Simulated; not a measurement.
**Ge³⁺ in [Ar] 3d10 4s1: an all-electron calculation**

Wanted: eigenvalues, radial structure and energy terms of the germanium ion Ge3+.

Method: scalar-relativistic Kohn-Sham, LDA (Slater exchange, Perdew-Wang correlation), spin-polarised, spherical densities, finite nucleus; open shells are filled with parallel spins first. Code: a radial shooting solver on a logarithmic mesh, Libxc functionals.

**Experimental background.**

From NIST: ionisation energy of Ge³⁺ 45.7155 eV.

The results are compared with them further down.

### Step 1. The system

- element: germanium (Z = 32)
- charge: +3
- electrons: 29
- configuration: [Ar] 3d10 4s1
- nuclear rms radius: 4.0742 fm

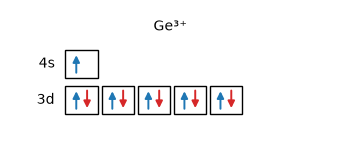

Outer shells as boxes.

In the logs a row gives level, spin channel, occupation and eigenvalue; Etot, Ekin, Encl (electron-nucleus), Eh (Hartree) and Exc are energies, all in hartree; err is the last residual, it the number of iterations.

### Step 2. The run

The run's settings:

```text
Z 32
configuration [Ar] 3d10 4s1 4p0 5s0 4d0 4f0
relativity scalar-relativistic
functional lda,pw
spin polarised
nucleus finite rms 4.0742 fm
c 137.035999084
```

Log:

```text
1s      1   1.0000        -403.35320757
2s      1   1.0000         -51.58113069
2p      1   3.0000         -45.28561024
3s      1   1.0000          -7.42012959
3p      1   3.0000          -5.49606364
3d      1   5.0000          -2.33598565
4s      1   1.0000          -1.52654750
4p      1   0.0000          -1.14013109
5s      1   0.0000          -0.59468020
4d      1   0.0000          -0.62989710
4f      1   0.0000          -0.32961387
1s      2   1.0000        -403.34956975
2s      2   1.0000         -51.57941898
2p      2   3.0000         -45.28369566
3s      2   1.0000          -7.41596361
3p      2   3.0000          -5.49091202
3d      2   5.0000          -2.32620339
4s      2   0.0000          -1.46863074
4p      2   0.0000          -1.08421639
5s      2   0.0000          -0.58063207
4d      2   0.0000          -0.59408177
4f      2   0.0000          -0.31780768
Etot -2093.7490527158884
Ekin 2130.9265936721736
Encl -5013.122699606891
Eh 864.1198848554784
Exc -75.67283163664939
err 5.176648540733144e-09
it 15
```

### Step 3. Shells

Sizes of the orbitals, from the radial functions (bohr):

```
  level  occupation  energy (eV)      <r>  outermost maximum (interpolated)  90 % within  nodes
  1s up           1     -10975.8  0.04707                            0.0308       0.0841      0
1s down           1     -10975.7  0.04707                            0.0308       0.0841      0
  2s up           1      -1403.6   0.2104                             0.176        0.325      1
2s down           1      -1403.5   0.2104                             0.176        0.325      1
  2p up           3      -1232.3   0.1839                             0.141        0.300      0
2p down           3      -1232.2   0.1839                             0.141        0.300      0
  3s up           1      -201.91   0.6254                             0.543        0.936      2
3s down           1      -201.80   0.6250                             0.543        0.935      2
  3p up           3      -149.56   0.6475                             0.543        0.997      1
3p down           3      -149.42   0.6467                             0.543        0.995      1
  3d up           5      -63.565   0.7276                             0.501         1.23      0
3d down           5      -63.299   0.7223                             0.501         1.22      0
  4s up           1      -41.539    1.836                              1.62         2.68      3
4s down           0      -39.963    1.839                              1.61         2.70      3
  4p up           0      -31.025    2.116                              1.85         3.11      2
4p down           0      -29.503    2.141                              1.85         3.17      2
  4d up           0      -17.140    2.982                              2.61         4.44      1
  5s up           0      -16.182    3.989                              3.81         5.67      4
4d down           0      -16.166    3.113                              2.71         4.64      1
5s down           0      -15.800    4.068                              3.88         5.78      4
  4f up           0       -8.969    4.735                              4.07         7.05      0
4f down           0       -8.648    5.007                              4.35         7.40      0
```

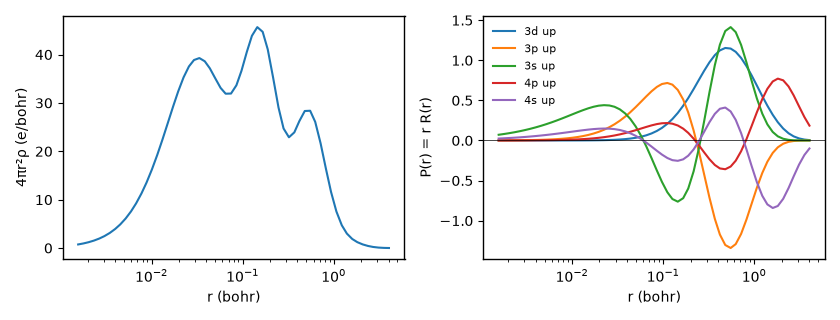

Radial density (left) and radial functions of outer levels (right).

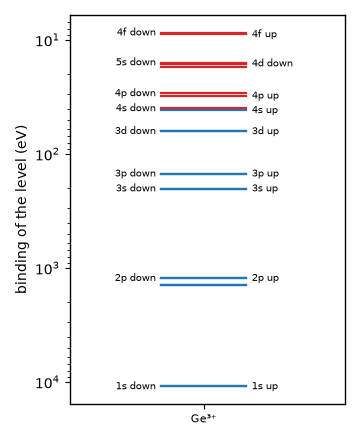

Level scheme on a logarithmic scale; filled levels blue, empty ones red.

Radial Coulomb (F) and exchange (G) integrals, eV:

| integral | shells | value |
| --- | --- | --- |
| F0 | 4s, 4s | 13.340 |
| F0 | 4s, 3d | 16.788 |
| G2 | 4s, 3d | 1.786 |
| F0 | 4s, 3p | 17.005 |
| G1 | 4s, 3p | 1.180 |
| F0 | 4s, 3s | 17.059 |
| G0 | 4s, 3s | 0.862 |
| F0 | 4s, 4p | 12.348 |
| G1 | 4s, 4p | 8.303 |
| F0 | 3d, 3d | 34.592 |

X-ray form factor f at sin θ/λ (1/Å): 0.05: 28.73, 0.15: 26.82, 0.25: 23.85, 0.4: 19.08, 0.6: 13.75, 1: 8.05, 1.5: 5.77.

### Step 4. What came out

```
                        quantity                   value
                    total energy     -2093.74905 hartree
exchange-correlation share of it                  3.61 %
                            −T/E                  1.0178
          highest occupied level       4s up, -41.539 eV
    most extended occupied level  4s up, <r> = 1.84 bohr
 radius at density 0.001 e/bohr³               3.03 bohr
    maxima of the radial density                       3
         ionisation energy, NIST        45.716 (exp.) eV
```

**Reading.** 4 principal shells are occupied and 3 maxima appear in the radial density; where shells overlap, one shows as a shoulder or not at all. Relativity lifts −T/E to 1.018. Minus the highest eigenvalue, 41.539 eV, is 91 % of the tabulated ionisation energy (45.716 eV). 

Time and hardware: the run behind this took 0.22 s (wall time) on one thread (processor not recorded).
